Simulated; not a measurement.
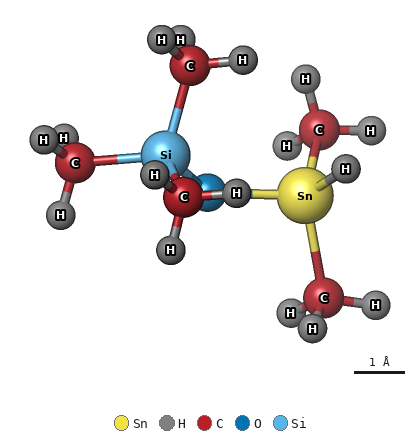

Fig. 1: The input geometry (ball-and-stick view, seen at a tilt). Sticks mark near contacts. Bond lengths as drawn: C–H 1.11 Å, C–Si 1.89 to 1.90 Å, C–Sn 2.16 Å, H–Sn 1.74 Å, O–Si 1.68 Å and O–Sn 2.02 Å.

Molecular dynamics of C5H16OSiSn (part 1 of 2)

- system: C5H16OSiSn (SnHMe2(OSiMe3))
- method: RKS revPBE-d4/def2-SVP

The geometry comes from this level: PBE-D4/def2-SVP. Figures and captions count atoms from 1; the log counts them from 0 in places.

## Input file
```yaml
crystal:
  periodic: [false, false, false]
  atoms:
    - {symbol: Sn, position_ang: [1.072799, 1.554558, -0.176944]}
    - {symbol: H, position_ang: [1.158190, 1.654772, 1.561332]}
    - {symbol: C, position_ang: [3.017551, 1.392155, -1.107476]}
    - {symbol: H, position_ang: [3.573850, 0.549561, -0.655118]}
    - {symbol: H, position_ang: [3.593727, 2.328070, -0.971750]}
    - {symbol: H, position_ang: [2.881229, 1.197928, -2.188580]}
    - {symbol: C, position_ang: [-0.183598, 3.092054, -1.037331]}
    - {symbol: H, position_ang: [-1.179285, 3.066774, -0.555300]}
    - {symbol: H, position_ang: [-0.299346, 2.896724, -2.120670]}
    - {symbol: H, position_ang: [0.268666, 4.092329, -0.891110]}
    - {symbol: O, position_ang: [0.166505, -0.187307, -0.646607]}
    - {symbol: Si, position_ang: [-0.727000, -1.241099, 0.309183]}
    - {symbol: C, position_ang: [0.397817, -2.085529, 1.576263]}
    - {symbol: C, position_ang: [-1.484354, -2.527588, -0.843363]}
    - {symbol: C, position_ang: [-2.093966, -0.300219, 1.225189]}
    - {symbol: H, position_ang: [-0.162414, -2.819956, 2.192752]}
    - {symbol: H, position_ang: [0.850859, -1.344240, 2.267872]}
    - {symbol: H, position_ang: [1.223926, -2.627168, 1.070573]}
    - {symbol: H, position_ang: [-0.692491, -3.070166, -1.399619]}
    - {symbol: H, position_ang: [-2.082423, -3.274580, -0.280385]}
    - {symbol: H, position_ang: [-2.149256, -2.045533, -1.588986]}
    - {symbol: H, position_ang: [-1.667715, 0.462695, 1.910629]}
    - {symbol: H, position_ang: [-2.765565, 0.220110, 0.511078]}
    - {symbol: H, position_ang: [-2.717697, -0.984338, 1.838358]}
basis:
  gaussian: {orbitals: def2-SVP}
hamiltonian: {xc: {name: revPBE}, dispersion: d4}
md: {timestep: 0.5 fs, n_steps: 25, ensemble: nvt_langevin, temperature: 1000, initial_velocities: maxwell_boltzmann, friction: 0.01, seed: 120}
scf: {omitted_lower_state_checks: [starts]}
```

Hardware: 2 CPU threads, shared host.

Launched with:
```bash
dft run in.yaml --threads 2 --pin off --events-out ev --progress --plain --max-ram 32768MiB --backend cuda --devices 0, --max-vram 18GiB
```

## Log
```
Functional definition: revPBE
  name "revPBE"
  cite "Zhang & Yang, Phys. Rev. Lett. 80, 890 (1998) doi:10.1103/PhysRevLett.80.890"
  cite "Perdew, Burke & Ernzerhof, Phys. Rev. Lett. 77, 3865 (1996) doi:10.1103/PhysRevLett.77.3865"
  parameter kappa = 1.245
  parameter beta = 0.06672455060314922
  exchange = pbe_x(kappa = kappa, mu = beta*pi^2/3)
  correlation = pbe_c(beta = beta)
these checks for a lower state are left out or cut short: starts
2348 factors; their error is unknown
mean field evaluation 1: about -21160.8175 eV, gradient 1.2e2 eV
mean field evaluation 2: about -21081.3251 eV, gradient 2.1e2 eV
mean field evaluation 4: about -21193.3842 eV, gradient 1.4e1 eV
mean field evaluation 8: about -21193.8238 eV, gradient 1.4e-1 eV
mean field evaluation 16: about -21193.7283 eV, gradient 2.3e-3 eV
mean field -21193.72828872 eV, -778.8551489855 hartree, gradient 3.3e-5 eV, S^2 0.000000; 0 other end points of the search recorded, 0 dependent functions left out
the calculation of the forces begins
reference -21193.72835703 eV, -778.8551514958 hartree; 45, 45 occupied and 163, 163 virtual orbitals, 2348 factors
md step     0: t =     0.00 fs  T =   958.3 K  F+E_penalty+E_count = -21195.34966176 eV  E_kin = 2.972980 eV  (29 SCF iters)
these checks for a lower state are left out or cut short: starts, cluster_reference, orbital_swaps, neighbouring_geometries, increment
2348 factors; their error is unknown
mean field -21193.68353648 eV, -778.8535043709 hartree, gradient 1.2e-5 eV, S^2 0.000000; 0 other end points of the search recorded, 0 dependent functions left out
the calculation of the forces begins
reference -21193.68360476 eV, -778.8535068801 hartree; 45, 45 occupied and 163, 163 virtual orbitals, 2348 factors
md step     1: t =     0.50 fs  T =   933.3 K  F+E_penalty+E_count = -21195.30502807 eV  E_kin = 2.895253 eV  (31 SCF iters, 3 dispersion substeps)
[... from here on the SCF iterations and repeated set-up lines of each step are left out, up to the last step ...]
md step     2: t =     1.00 fs  T =   864.0 K  F+E_penalty+E_count = -21195.17772292 eV  E_kin = 2.680222 eV  (31 SCF iters, 3 dispersion substeps)
md step     3: t =     1.50 fs  T =   827.2 K  F+E_penalty+E_count = -21194.99250664 eV  E_kin = 2.566255 eV  (32 SCF iters, 3 dispersion substeps)
md step     4: t =     2.00 fs  T =   739.0 K  F+E_penalty+E_count = -21194.79407979 eV  E_kin = 2.292498 eV  (31 SCF iters, 3 dispersion substeps)
md step     5: t =     2.50 fs  T =   682.0 K  F+E_penalty+E_count = -21194.63301104 eV  E_kin = 2.115867 eV  (32 SCF iters, 3 dispersion substeps)
md step     6: t =     3.00 fs  T =   669.4 K  F+E_penalty+E_count = -21194.53618504 eV  E_kin = 2.076739 eV  (31 SCF iters, 3 dispersion substeps)
md step     7: t =     3.50 fs  T =   667.7 K  F+E_penalty+E_count = -21194.49484297 eV  E_kin = 2.071484 eV  (33 SCF iters, 3 dispersion substeps)
md step     8: t =     4.00 fs  T =   675.9 K  F+E_penalty+E_count = -21194.47352363 eV  E_kin = 2.096841 eV  (32 SCF iters, 3 dispersion substeps)
md step     9: t =     4.50 fs  T =   677.4 K  F+E_penalty+E_count = -21194.45056578 eV  E_kin = 2.101540 eV  (32 SCF iters, 3 dispersion substeps)
md step    10: t =     5.00 fs  T =   641.7 K  F+E_penalty+E_count = -21194.41364185 eV  E_kin = 1.990575 eV  (32 SCF iters, 3 dispersion substeps)
md step    11: t =     5.50 fs  T =   642.6 K  F+E_penalty+E_count = -21194.35238327 eV  E_kin = 1.993528 eV  (32 SCF iters, 3 dispersion substeps)
md step    12: t =     6.00 fs  T =   640.1 K  F+E_penalty+E_count = -21194.26173626 eV  E_kin = 1.985697 eV  (32 SCF iters, 3 dispersion substeps)
md step    13: t =     6.50 fs  T =   625.6 K  F+E_penalty+E_count = -21194.15440183 eV  E_kin = 1.940715 eV  (32 SCF iters, 3 dispersion substeps)
md step    14: t =     7.00 fs  T =   604.8 K  F+E_penalty+E_count = -21194.05060028 eV  E_kin = 1.876182 eV  (32 SCF iters, 3 dispersion substeps)
md step    15: t =     7.50 fs  T =   596.6 K  F+E_penalty+E_count = -21193.96455832 eV  E_kin = 1.850910 eV  (33 SCF iters, 3 dispersion substeps)
md step    16: t =     8.00 fs  T =   577.9 K  F+E_penalty+E_count = -21193.91210444 eV  E_kin = 1.792689 eV  (32 SCF iters, 3 dispersion substeps)
md step    17: t =     8.50 fs  T =   563.4 K  F+E_penalty+E_count = -21193.91536403 eV  E_kin = 1.747852 eV  (32 SCF iters, 3 dispersion substeps)
md step    18: t =     9.00 fs  T =   581.3 K  F+E_penalty+E_count = -21193.97943543 eV  E_kin = 1.803373 eV  (14 SCF iters, 3 dispersion substeps)
md step    19: t =     9.50 fs  T =   635.9 K  F+E_penalty+E_count = -21194.08500917 eV  E_kin = 1.972581 eV  (33 SCF iters, 3 dispersion substeps)
md step    20: t =    10.00 fs  T =   703.3 K  F+E_penalty+E_count = -21194.21376590 eV  E_kin = 2.181835 eV  (33 SCF iters, 3 dispersion substeps)
md step    21: t =    10.50 fs  T =   713.9 K  F+E_penalty+E_count = -21194.33091103 eV  E_kin = 2.214826 eV  (33 SCF iters, 3 dispersion substeps)
md step    22: t =    11.00 fs  T =   758.0 K  F+E_penalty+E_count = -21194.39344439 eV  E_kin = 2.351602 eV  (33 SCF iters, 3 dispersion substeps)
md step    23: t =    11.50 fs  T =   803.3 K  F+E_penalty+E_count = -21194.37350282 eV  E_kin = 2.492165 eV  (33 SCF iters, 3 dispersion substeps)
md step    24: t =    12.00 fs  T =   767.2 K  F+E_penalty+E_count = -21194.26645894 eV  E_kin = 2.380154 eV  (33 SCF iters, 3 dispersion substeps)
these checks for a lower state are left out or cut short: starts, cluster_reference, orbital_swaps, neighbouring_geometries, increment
2348 factors; their error is unknown
mean field evaluation 192: about -21192.5707 eV, gradient 9.4e-3 eV
mean field -21192.46887645 eV, -778.8088664384 hartree, gradient 1.1e-5 eV, S^2 0.000000; 0 other end points of the search recorded, 0 dependent functions left out
the calculation of the forces begins
reference -21192.46894423 eV, -778.8088689289 hartree; 45, 45 occupied and 163, 163 virtual orbitals, 2348 factors
these checks for a lower state are left out or cut short: starts
2348 factors; their error is unknown
mean field -21192.46887645 eV, -778.8088664384 hartree, gradient 1.2e-5 eV, S^2 0.000000; 0 other end points of the search recorded, 0 dependent functions left out
the calculation of the forces begins
reference -21192.46894423 eV, -778.8088689289 hartree; 45, 45 occupied and 163, 163 virtual orbitals, 2348 factors
md step    25: t =    12.50 fs  T =   693.7 K  F+E_penalty+E_count = -21194.10427263 eV  E_kin = 2.151889 eV  (14 SCF iters, 3 dispersion substeps)
```

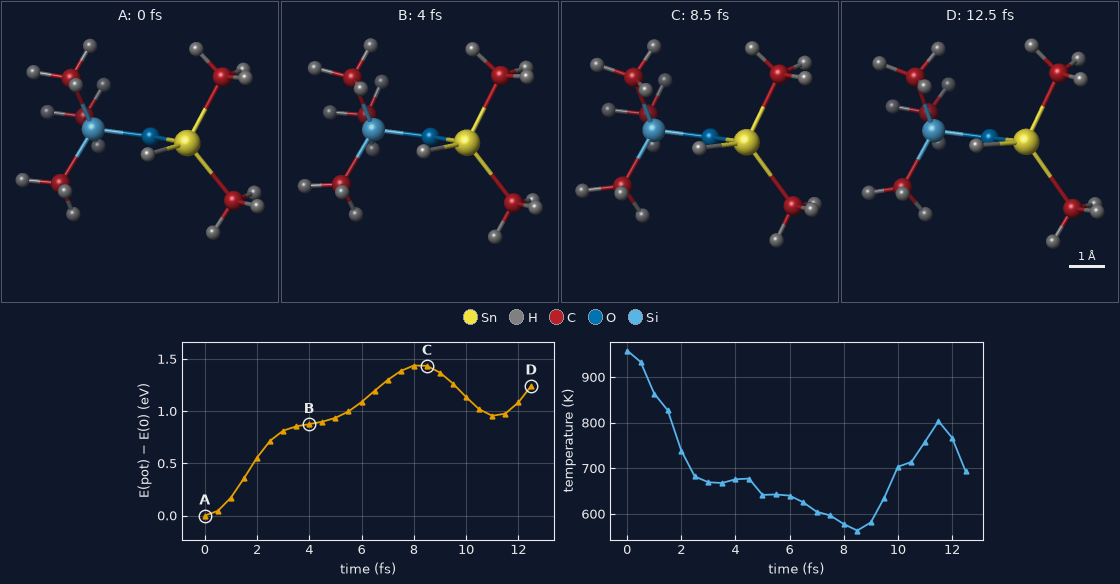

Fig. 2: Frames of the molecular dynamics (ball-and-stick, seen at a tilt) above the curves, on which the letters mark them. The trajectory kept here has 26 frames over 12.5 fs. The temperature starts at 958 K, ranges from 563 to 958 K and averages 663 K over the second half. The potential energy ends 1.245 eV above its first value. After an unweighted best fit of the last frame on the first, the root-mean-square displacement is 0.26 Å, and H2 has moved furthest (0.54 Å).

```
Total energy: -21194.10434041 eV, -778.8689686300 hartree
Atom 0 at     1.016453     1.553542    -0.172023 Å, force     0.722634    -0.888587    -0.637246 eV/Å
Atom 1 at     0.690238     1.391584     1.549577 Å, force     0.460929     0.425123    -0.047194 eV/Å
Atom 2 at     3.208082     1.252468    -1.067659 Å, force     0.004359     2.812774     1.923957 eV/Å
Atom 3 at     3.824751     0.508337    -0.527370 Å, force    -0.365168    -0.133930     0.150464 eV/Å
Atom 4 at     3.721832     2.308484    -0.887276 Å, force    -0.751241    -1.722762    -0.353533 eV/Å
Atom 5 at     3.221638     1.065931    -2.130763 Å, force    -0.386324    -0.244420    -0.912176 eV/Å
Atom 6 at    -0.336023     3.073946    -1.020203 Å, force    -0.376076    -0.052032     0.825669 eV/Å
Atom 7 at    -1.332705     3.072532    -0.484549 Å, force     0.821596    -0.070221     0.079922 eV/Å
Atom 8 at    -0.608434     2.967948    -2.075936 Å, force     0.437671    -0.115051    -0.489616 eV/Å
Atom 9 at     0.217275     4.007537    -0.811054 Å, force    -0.296287     0.338375    -0.237158 eV/Å
Atom 10 at     0.225262    -0.237389    -0.648731 Å, force     0.588986     0.614622    -0.720467 eV/Å
Atom 11 at    -0.654017    -1.259173     0.292352 Å, force    -0.519601     0.877554     1.739253 eV/Å
Atom 12 at     0.555971    -1.981808     1.660918 Å, force     0.049594     1.727784    -1.324068 eV/Å
Atom 13 at    -1.447033    -2.378801    -0.897888 Å, force     1.713437    -1.801927    -1.352322 eV/Å
Atom 14 at    -2.090904    -0.237466     1.071026 Å, force     0.330250    -0.398057    -0.120366 eV/Å
Atom 15 at     0.233385    -2.886817     2.107515 Å, force    -0.634215    -1.490435     0.856532 eV/Å
Atom 16 at     0.887910    -1.257396     2.462502 Å, force    -0.433141    -0.275569    -0.587485 eV/Å
Atom 17 at     1.437500    -2.216950     1.042139 Å, force     0.432103    -0.139544     0.033564 eV/Å
Atom 18 at    -0.658182    -3.028946    -1.401957 Å, force    -0.414778     0.272862     0.476657 eV/Å
Atom 19 at    -2.060483    -3.044091    -0.337961 Å, force    -1.106223    -1.230337     0.731805 eV/Å
Atom 20 at    -2.018517    -2.036835    -1.758329 Å, force    -0.411988     0.902453    -0.161449 eV/Å
Atom 21 at    -1.583265     0.539601     1.639850 Å, force     0.185625     0.819663     0.315592 eV/Å
Atom 22 at    -2.612072     0.216767     0.210224 Å, force    -0.140641     0.233752    -0.065464 eV/Å
Atom 23 at    -2.855196    -0.635247     1.767267 Å, force     0.088498    -0.462090    -0.124871 eV/Å
Dipole moment:     0.223252     0.423275    -0.014792 e Å
Checks for a lower state left out: starts
```

## Trajectory as extended XYZ (Å, eV, eV/Å), 9 of the 26 frames kept, from step=0 to step=25
```
24
Properties=species:S:1:pos:R:3:forces:R:3 step=0 time_fs=0.0 energy=-21195.34966 temperature=958.3
Sn    1.0728    1.5546   -0.1769    0.0257   0.0244   0.0772
H     1.1582    1.6548    1.5613    0.0018   0.0017   0.0066
C     3.0176    1.3922   -1.1075    0.0458  -0.0017  -0.0279
H     3.5739    0.5496   -0.6551    0.0129  -0.0125   0.0060
H     3.5937    2.3281   -0.9718    0.0099   0.0082  -0.0013
H     2.8812    1.1979   -2.1886    0.0030  -0.0003  -0.0125
C    -0.1836    3.0921   -1.0373   -0.0392   0.0388  -0.0214
H    -1.1793    3.0668   -0.5553   -0.0185   0.0014   0.0052
H    -0.2993    2.8967   -2.1207   -0.0025   0.0000  -0.0117
H     0.2687    4.0923   -0.8911    0.0045   0.0137   0.0002
O     0.1665   -0.1873   -0.6466   -0.0028  -0.0263  -0.0558
Si   -0.7270   -1.2411    0.3092   -0.0126  -0.0135   0.0126
C     0.3978   -2.0855    1.5763    0.0141  -0.0201   0.0395
C    -1.4844   -2.5276   -0.8434   -0.0149  -0.0305  -0.0235
C    -2.0940   -0.3002    1.2252   -0.0260   0.0101   0.0259
H    -0.1624   -2.8200    2.1928   -0.0016  -0.0006   0.0019
H     0.8509   -1.3442    2.2679   -0.0015   0.0024  -0.0034
H     1.2239   -2.6272    1.0706    0.0069  -0.0025  -0.0060
H    -0.6925   -3.0702   -1.3996    0.0058  -0.0063   0.0016
H    -2.0824   -3.2746   -0.2804    0.0021   0.0036   0.0019
H    -2.1493   -2.0455   -1.5890   -0.0113   0.0047  -0.0054
H    -1.6677    0.4627    1.9106    0.0039   0.0020  -0.0015
H    -2.7656    0.2201    0.5111   -0.0029   0.0081  -0.0100
H    -2.7177   -0.9843    1.8384   -0.0024  -0.0046   0.0018
24
Properties=species:S:1:pos:R:3:forces:R:3 step=3 time_fs=1.5 energy=-21194.99251 temperature=827.2
Sn    1.0658    1.5542   -0.1758    0.2441  -0.1447  -0.2512
H     1.0935    1.6147    1.5582    0.0638   0.0702   0.0836
C     3.0384    1.3743   -1.1066    0.7876   1.2025   1.8729
H     3.6213    0.5343   -0.6696   -0.1315   0.1748   0.2528
H     3.6107    2.3642   -0.9250   -0.6006  -1.2189  -0.3868
H     2.9548    1.1437   -2.1431   -0.2751   0.0093  -1.5705
C    -0.2093    3.0846   -1.0340    0.4309   0.5376   0.5656
H    -1.1850    3.0605   -0.5096   -0.0200   0.0220  -0.2357
H    -0.2872    2.9672   -2.1115   -0.3681  -0.4729  -0.6532
H     0.2525    4.0913   -0.9289   -0.0384  -0.0734   0.3709
O     0.1732   -0.1936   -0.6471    0.0551   0.0588  -0.1064
Si   -0.7170   -1.2451    0.3054   -0.1637   0.0831   0.2101
C     0.4136   -2.0739    1.5895    0.9851   1.6445  -1.0815
C    -1.4822   -2.5022   -0.8575    1.8361  -0.6556  -0.1850
C    -2.0924   -0.2890    1.2087   -0.2749  -0.7852  -0.0609
H    -0.0717   -2.7962    2.1681   -1.3523  -1.7022   1.3246
H     0.8486   -1.3448    2.3137   -0.0017  -0.0062  -0.2724
H     1.2363   -2.6002    1.0769    0.2870   0.0319  -0.1246
H    -0.6564   -3.1410   -1.3437   -0.8817   0.9542   0.0167
H    -2.0344   -3.2353   -0.3022   -0.8451  -0.8103   0.8715
H    -2.1816   -2.0395   -1.5496   -0.1356   0.2296  -0.7511
H    -1.6157    0.4532    1.8586   -0.0226   0.3942   0.3569
H    -2.7698    0.2086    0.4946    0.0145   0.2762  -0.1951
H    -2.7607   -0.9515    1.8217    0.4070   0.1807  -0.0512
```

Cost: the run behind this (24 atoms in its input) took 83 s on one NVIDIA H100 GPU, with 2 threads of AMD EPYC 7R13. The machine and GPU were shared, and the program was a development build.
